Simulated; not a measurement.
## Geometry relaxation, with input and output: In2O3 (part 1 of 3)

The run: geometry relaxation of In2O3 (P1, 40 atoms in the cell). Method and program: DFT PBE, scalar-relativistic, plane waves, PAW, no spin polarisation.

The structure derives from a Materials Project entry. It belongs to a series of runs on one base structure; here: the perfect supercell shaken and relaxed.

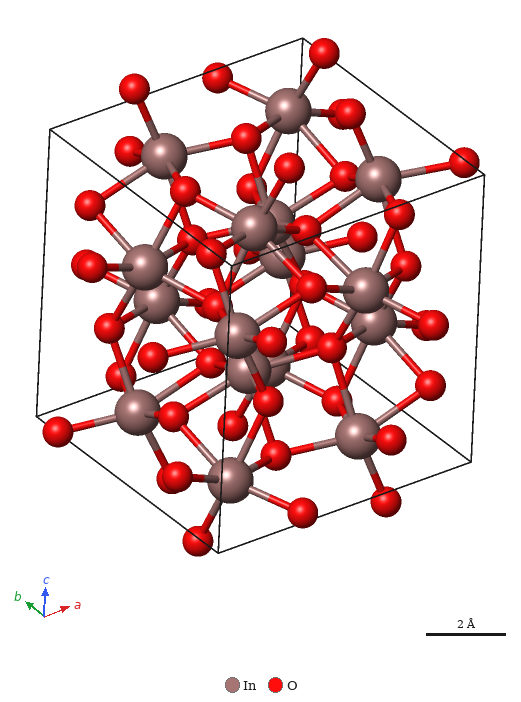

Fig. 1: The structure as given in the input (ball-and-stick view of the cell of the calculation, seen at an oblique angle; bonded neighbours outside the cell are drawn too). Near neighbours in the crystal (not all of them lie inside the picture): In has 6 O at 2.06 to 2.44 Å; O has 4 In at 2.06 to 2.44 Å.

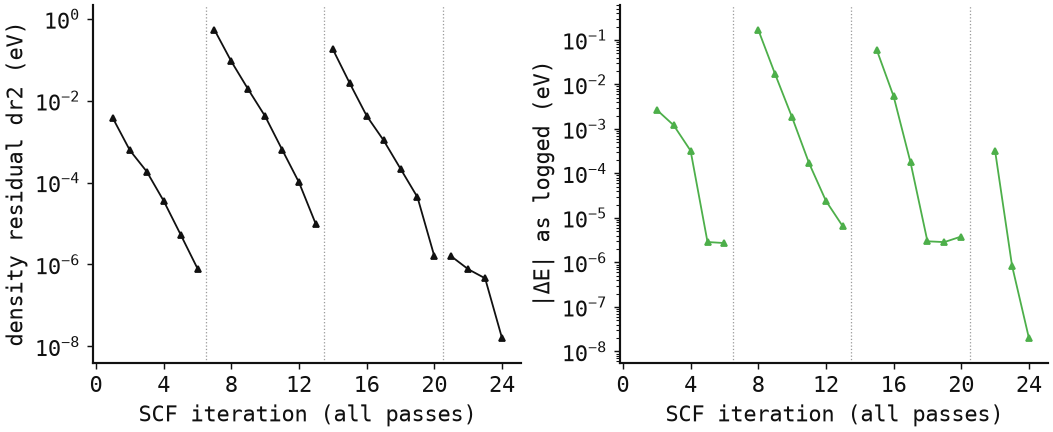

Fig. 2: Convergence of the self-consistent field: density residual dr2 and size of the energy change against the SCF iteration. The dotted lines part the SCF passes of the relaxation: geometry steps, rejected trials and re-solves on a re-selected basis. The passes take 6, 7, 7 and 4 iterations.

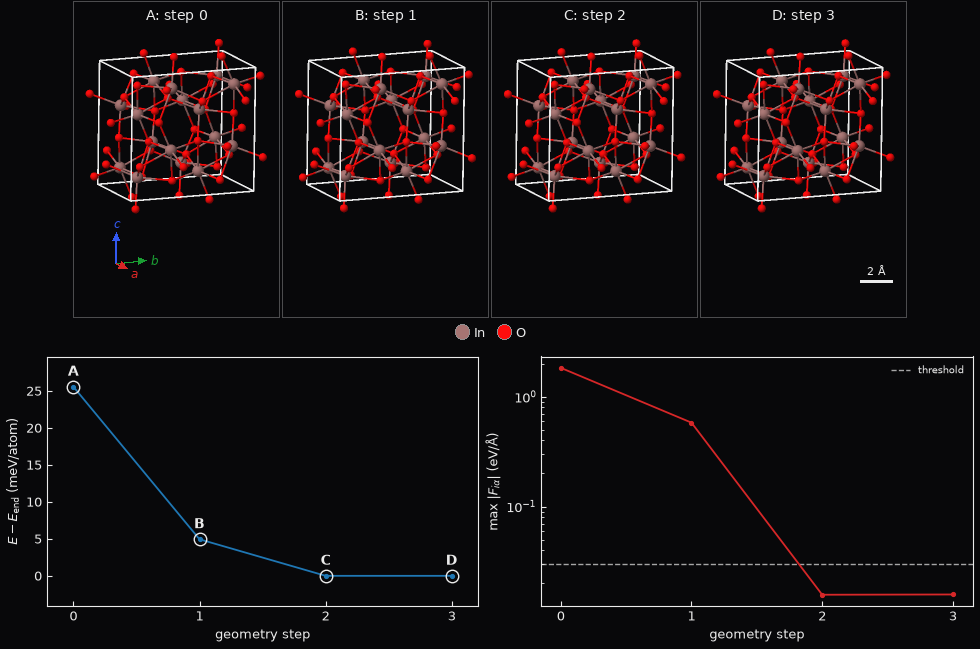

Fig. 3: Frames of the relaxation (ball-and-stick view of the cell of the calculation, with bonded neighbours outside it, seen slightly off an axis) above the curves, on which the letters mark them (the first geometry is step 0 here and step 1 in the log).

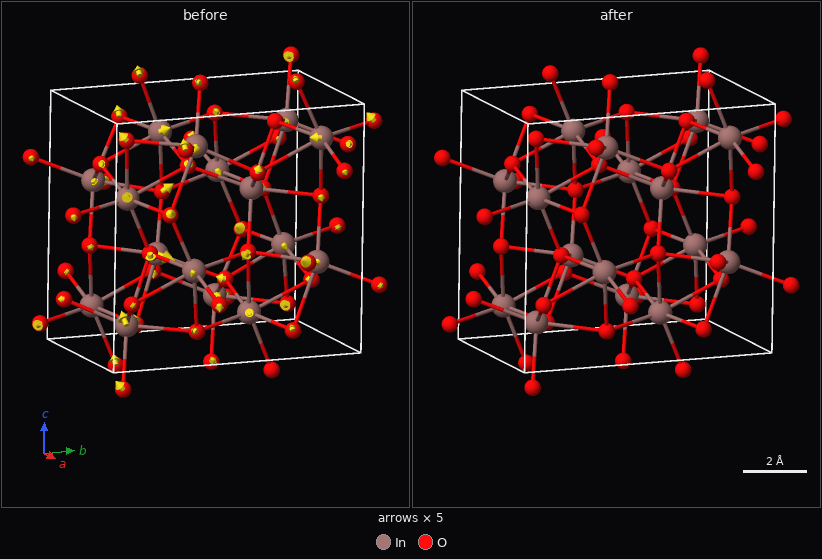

Fig. 4: Before (left) and after (right) the relaxation, at one scale (ball-and-stick view of the cell of the calculation, with bonded neighbours outside it, seen slightly off an axis). The yellow arrows give the displacements, magnified 5 times. The largest move is that of In9, 0.13 Å. Largest moves by element: In 0.13 Å, O 0.11 Å. The cell doesn't change. Distances before and after: In9–O25 2.341 → 2.156 Å, In16–O29 2.437 → 2.288 Å, In4–O17 2.417 → 2.289 Å, In6–O19 2.171 → 2.289 Å. Among the angles that change: O18–In7–O29 90.5° → 84.3°, O24–In7–O29 165.6° → 160.0°, O21–In9–O32 165.4° → 160.0°. The space group (tolerance 0.01 Å) goes from P1 (No. 1) to R-3c (No. 167). After 3 geometry steps the energy has fallen by 25.6 meV per atom. Largest force component: 1.8 eV/Å at the start, 0.016 eV/Å at the end. (Atoms are counted from 1 in the order of the input.)

The input that produced these results follows, with the program's output.

### Input file
```yaml
crystal:
  lattice:
    - [-5.5752353414, -3.2188636251, 4.9190313793]
    - [5.5752353414, -3.2188636251, 4.9190313793]
    - [0.0, 6.4377272503, 4.9190313793]
  atoms:
    - { symbol: In, position: [0.6395693917, 0.6450047674, 0.6416917777] }
    - { symbol: In, position: [0.14238154, 0.1387121154, 0.646315893] }
    - { symbol: In, position: [0.1339963965, 0.6394557799, 0.1432896458] }
    - { symbol: In, position: [0.6504622747, 0.1448382896, 0.1316037098] }
    - { symbol: In, position: [0.8552923798, 0.8667833306, 0.8555625791] }
    - { symbol: In, position: [0.3495812481, 0.3501506387, 0.8531595842] }
    - { symbol: In, position: [0.3520977022, 0.8543973456, 0.3607703917] }
    - { symbol: In, position: [0.8552296242, 0.3595409689, 0.3615221389] }
    - { symbol: In, position: [0.3463840368, 0.3442842974, 0.361736155] }
    - { symbol: In, position: [0.8519047627, 0.8586029825, 0.3569704617] }
    - { symbol: In, position: [0.8479522604, 0.3616026744, 0.8610823525] }
    - { symbol: In, position: [0.3580185808, 0.8581475206, 0.8601897345] }
    - { symbol: In, position: [0.1409532222, 0.1395332997, 0.1426638931] }
    - { symbol: In, position: [0.6470703226, 0.6405921963, 0.1441500567] }
    - { symbol: In, position: [0.6510364771, 0.1407450076, 0.6410905485] }
    - { symbol: In, position: [0.136879968, 0.6411966525, 0.6467279426] }
    - { symbol: O, position: [0.6040430613, 0.2474417134, 0.4057497762] }
    - { symbol: O, position: [0.0921564591, 0.7564292341, 0.3940558016] }
    - { symbol: O, position: [0.1058458331, 0.2508100189, 0.8890897211] }
    - { symbol: O, position: [0.6005998105, 0.7479162915, 0.8973231741] }
    - { symbol: O, position: [0.2454263513, 0.3895457186, 0.5946391531] }
    - { symbol: O, position: [0.7456750909, 0.8976869687, 0.605511917] }
    - { symbol: O, position: [0.7530433651, 0.4015885344, 0.0994205125] }
    - { symbol: O, position: [0.2573986671, 0.9007436604, 0.1057901426] }
    - { symbol: O, position: [0.3965571608, 0.6091994712, 0.2468816869] }
    - { symbol: O, position: [0.8967260279, 0.0984009703, 0.2519856324] }
    - { symbol: O, position: [0.8942433096, 0.6008339965, 0.7422566985] }
    - { symbol: O, position: [0.4001919897, 0.0977116116, 0.7499434504] }
    - { symbol: O, position: [0.4090454972, 0.754908777, 0.6016781413] }
    - { symbol: O, position: [0.8902649667, 0.250243831, 0.5975772877] }
    - { symbol: O, position: [0.9008188269, 0.7507412863, 0.0965269618] }
    - { symbol: O, position: [0.4035080577, 0.2504757581, 0.0937421341] }
    - { symbol: O, position: [0.5951279395, 0.39879794, 0.7448021396] }
    - { symbol: O, position: [0.0977290105, 0.8971503372, 0.7526321682] }
    - { symbol: O, position: [0.0963409708, 0.3986225506, 0.2548367096] }
    - { symbol: O, position: [0.6010264597, 0.9033656134, 0.2489423304] }
    - { symbol: O, position: [0.7543983497, 0.6046589845, 0.4050201041] }
    - { symbol: O, position: [0.2481132942, 0.0994864247, 0.4020015605] }
    - { symbol: O, position: [0.2518595661, 0.5972011715, 0.895377333] }
    - { symbol: O, position: [0.7471338748, 0.108245924, 0.8902147892] }
basis:
  ecutwfc: 420
  xc_grid: 2
kpoints:
  mp_grid: { grid: [2, 2, 2], shift: [0.5, 0.5, 0.5] }
hamiltonian:
  xc: pbe
scf:
  occupations: { method: gaussian, width: 0.02 }
output:
  forces: true
  stress: false
  eigenvalues: true
relax:
  adjacent_minimum: "off"
  f_tol: 0.03
  max_steps: 25
```

Command:
```bash
dft run input.yaml --threads 8 --pin off --max-ram 16384MiB --backend cpu --events-out ev --progress --plain --runs-dir out
```

### Output
```
Engine: dft, aarch64-unknown-linux-gnu
Pseudopotentials: kind: paw
Pseudopotential: In, paw, valence charge 13, recommended cutoff 420 eV (normal), In.paw
Pseudopotential: O, paw, valence charge 6, recommended cutoff 420 eV (normal), O.paw
Functional definition: PBE
  parameter kappa = 0.804
  parameter beta = 0.06672455060314922
  exchange = pbe_x(kappa = kappa, mu = beta*pi^2/3)
  correlation = pbe_c(beta = beta)
Crystal: 40 atoms, lattice volume = 529.659 Å³
Basis set: ecut = 420 eV, 10397 PW (Γ), exchange–correlation on 120×120×120 points (8 copies of the dense FFT grid, shifted against one another)
Bands: 216, of which v1, the nominal top of the filled ones, is band 176 counted from 1 (175 counted from 0)
Symmetry: 1 space group operations
Space group: P1 (ITA 1), of the structure as read, at distance tolerance 8.1e-5 Å
k-points: 4 of 8 (time reversal used)
Non-local potential: In, projectors of the file, l = 0: 2, l = 1: 2, l = 2: 2, l = 3: 2
Non-local potential: O, projectors of the file, l = 0: 2, l = 1: 2, l = 2: 1
PAW form: soft (Blöchl's): semilocal exchange-correlation on the pseudo side does not see the compensation charge
PAW one-centre angular grid: In, 590 points (default); XC on 64 Gauss nodes
PAW one-centre angular grid: O, 110 points (default); XC on 64 Gauss nodes
Initial density: superposition of atomic densities (neutral atoms: chi_scale 0, normalization atom), corrected by the library's trained network
Initial wavefunctions: pseudopotential atomic-orbital guess
Functional: x = pbe(κ = 0.804, μ = 0.2195149727645171), c = pbe(β = 0.06672455060314922)
SCF iter   1: F=—  HF=-103184.824031 eV  |F-HF|=—  |Δ(HF+E_count)|=         —  Δρ=1.15e-3  dr2=3.73e-3  ethr=1.77e-3  ⟨swp⟩=6.0  Hψ=3311  notcnv=0  defer=12
preconditioner: auto → Resta (q_TF=auto, 2.549 Å⁻¹)  ε∞=4.6  [insulator: Δε(μ)=2.295 eV  Ē_g=16.002 eV  σ=0.020 eV  W_gap=1.00  n_scr=152 (ndim 8)  ℏωp=30.3 eV  f_vac=0.025  D(μ)=0.00/eV (n_scr^D=0)  ε∞_Penn≈4.6]
SCF iter   2: F=—  HF=-103184.826718 eV  |F-HF|=—  |Δ(HF+E_count)|=   2.69e-3  Δρ=5.70e-4  dr2=6.17e-4  ethr=1.06e-6  ⟨swp⟩=2.0  Hψ=1701  notcnv=0  defer=136
SCF iter   3: F=—  HF=-103184.827932 eV  |F-HF|=—  |Δ(HF+E_count)|=   1.21e-3  Δρ=2.61e-4  dr2=1.86e-4  ethr=1.75e-7  ⟨swp⟩=2.0  Hψ=1170  notcnv=0  defer=136
SCF iter   4: F=—  HF=-103184.828256 eV  |F-HF|=—  |Δ(HF+E_count)|=   3.24e-4  Δρ=8.44e-5  dr2=3.57e-5  ethr=5.30e-8  ⟨swp⟩=2.0  Hψ=1368  notcnv=0  defer=136
iter 5 did not close the SCF: its close was put off for the readings that it lacked (scf_convergence_deferred on its scf_iter line)
SCF iter   5: F=-103184.828254 eV  HF=-103184.828253 eV  |F-HF|=1.41e-6  |Δ(HF+E_count)|=   2.88e-6  Δρ=3.23e-5  dr2=5.39e-6  ethr=1.02e-8  ⟨swp⟩=2.0  Hψ=1368  notcnv=0  defer=136
SCF iter   6: F=-103184.828255 eV  HF=-103184.828255 eV  |F-HF|=4.95e-8  |Δ(HF+E_count)|=   2.73e-6  Δρ=1.19e-5  dr2=7.94e-7  ethr=1.53e-9  ⟨swp⟩=8.5  Hψ=3772  notcnv=0
SCF 1 converged in 6 iterations: F = -103184.828255 eV  dr2 = 7.94e-7
  greatest PAW one-centre occupation: 0.990 electrons in one spin orbital (limit 2), on the In atom at site 14 (counted from 0), in its partial waves of l = 2
relax step   1: F+E_penalty+E_count = -103184.82825545 eV  Δ(F+E_penalty+E_count) = +0.000e0 eV  max|allowed force component| = 1.835e0 eV/Å  Δτ_max = 0.0000 Å  (6 SCF iters, dr2 threshold 2.25e-5 eV, accepted)
Initial density: handed on by an earlier stage of this run
Initial wavefunctions: those handed on with the density
iter 1 solved again at ethr=1.54e-4 eV; its pass at ethr=3.10e-3 eV (dr2=5.43e-1 eV) is discarded
SCF iter   1: F=—  HF=-103185.840945 eV  |F-HF|=—  |Δ(HF+E_count)|=         —  Δρ=1.38e-2  dr2=5.43e-1  ethr=1.54e-4  ⟨swp⟩=1.0  Hψ=3257  notcnv=0  defer=144
preconditioner: auto → Resta (q_TF=auto, 2.549 Å⁻¹)  ε∞=4.6  [insulator: Δε(μ)=2.361 eV  Ē_g=16.002 eV  σ=0.020 eV  W_gap=1.00  n_scr=152 (ndim 8)  ℏωp=30.3 eV  f_vac=0.023  D(μ)=0.00/eV (n_scr^D=0)  ε∞_Penn≈4.6]
SCF iter   2: F=—  HF=-103185.672068 eV  |F-HF|=—  |Δ(HF+E_count)|=   1.69e-1  Δρ=5.89e-3  dr2=9.13e-2  ethr=1.54e-4  ⟨swp⟩=2.0  Hψ=1344  notcnv=0  defer=144
SCF iter   3: F=—  HF=-103185.655119 eV  |F-HF|=—  |Δ(HF+E_count)|=   1.69e-2  Δρ=2.08e-3  dr2=1.89e-2  ethr=2.59e-5  ⟨swp⟩=2.0  Hψ=1344  notcnv=0  defer=144
SCF iter   4: F=—  HF=-103185.653296 eV  |F-HF|=—  |Δ(HF+E_count)|=   1.82e-3  Δρ=7.69e-4  dr2=4.16e-3  ethr=5.37e-6  ⟨swp⟩=2.0  Hψ=1350  notcnv=0  defer=144
SCF iter   5: F=—  HF=-103185.653125 eV  |F-HF|=—  |Δ(HF+E_count)|=   1.71e-4  Δρ=3.05e-4  dr2=6.42e-4  ethr=1.18e-6  ⟨swp⟩=2.2  Hψ=1137  notcnv=0  defer=144
SCF iter   6: F=—  HF=-103185.653101 eV  |F-HF|=—  |Δ(HF+E_count)|=   2.42e-5  Δρ=1.35e-4  dr2=1.01e-4  ethr=1.82e-7  ⟨swp⟩=2.0  Hψ=1400  notcnv=0  defer=144
SCF iter   7: F=-103185.653110 eV  HF=-103185.653108 eV  |F-HF|=2.28e-6  |Δ(HF+E_count)|=   6.45e-6  Δρ=4.18e-5  dr2=9.52e-6  ethr=2.84e-8  ⟨swp⟩=9.2  Hψ=4446  notcnv=0
SCF 2 converged in 7 iterations: F = -103185.653110 eV  dr2 = 9.52e-6
  greatest PAW one-centre occupation: 0.990 electrons in one spin orbital (limit 2), on the In atom at site 8 (counted from 0), in its partial waves of l = 2
relax step   2: F+E_penalty+E_count = -103185.65310979 eV  Δ(F+E_penalty+E_count) = -8.249e-1 eV  max|allowed force component| = 5.812e-1 eV/Å  Δτ_max = 0.1378 Å  (7 SCF iters, dr2 threshold 1.00e-4 eV, accepted)
```

The PBE relaxation behind this (40 atoms in its input) needed 62 s of wall time on 8 threads of Arm Neoverse V1, with a peak memory of 2.4 GiB. The host was shared, so the time is rough. The program was a development build.
